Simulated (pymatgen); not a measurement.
# Hg₃S₂F₂ seen with X-rays and with neutrons

Hg₃S₂F₂ (space group I2₁3, No. 199), with a = 8.140 Å. The two patterns below are simulations from the same structure, for Fe Kα radiation (1.9373 Å) and neutrons of 1 Å (without magnetic scattering). The axis d doesn’t depend on the wavelength, so lines of the same planes stand at the same place.

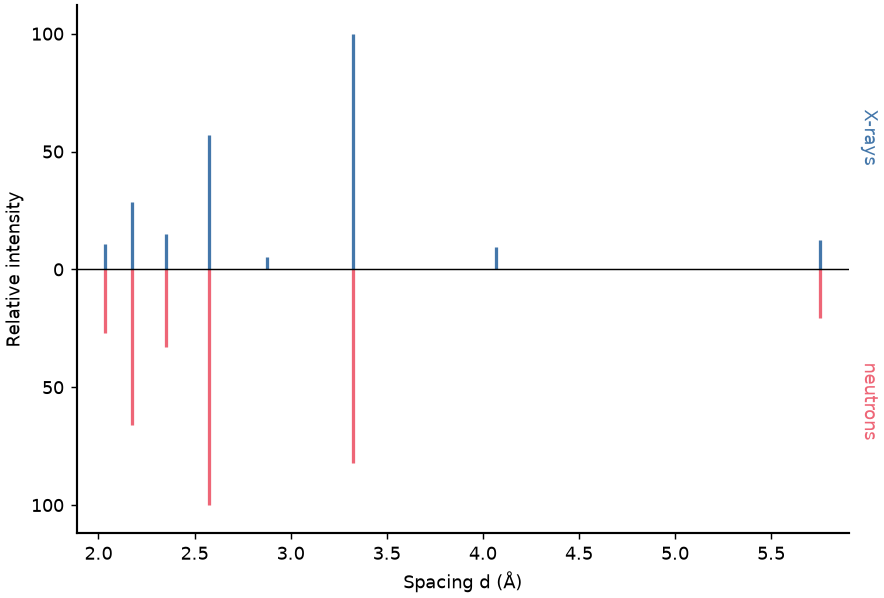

In the range that both cover, (211) (d = 3.323 Å) is the strongest line with X-rays and (301) (d = 2.574 Å) with neutrons. (301) goes from 57 % with X-rays to 100 % with neutrons. X-rays scatter from electrons, so Hg with 80 of them outweighs F with 9, and the atoms' scattering falls off towards small d. Neutrons scatter from nuclei, without such a fall-off, and with scattering lengths that have nothing to do with the number of electrons: 12.7 fm for Hg, 2.8 fm for S and 5.7 fm for F. Both patterns are scaled to their strongest line in the range shown; lines under about 1 % are missing.

What the underlying runs cost (pymatgen, Hg3S2F2), all on 1 thread of Arm Neoverse N1, shared host:

| run | wall time |
| --- | --- |
| X-ray powder pattern | 2.2 s |
| neutron powder pattern | 2.2 s |
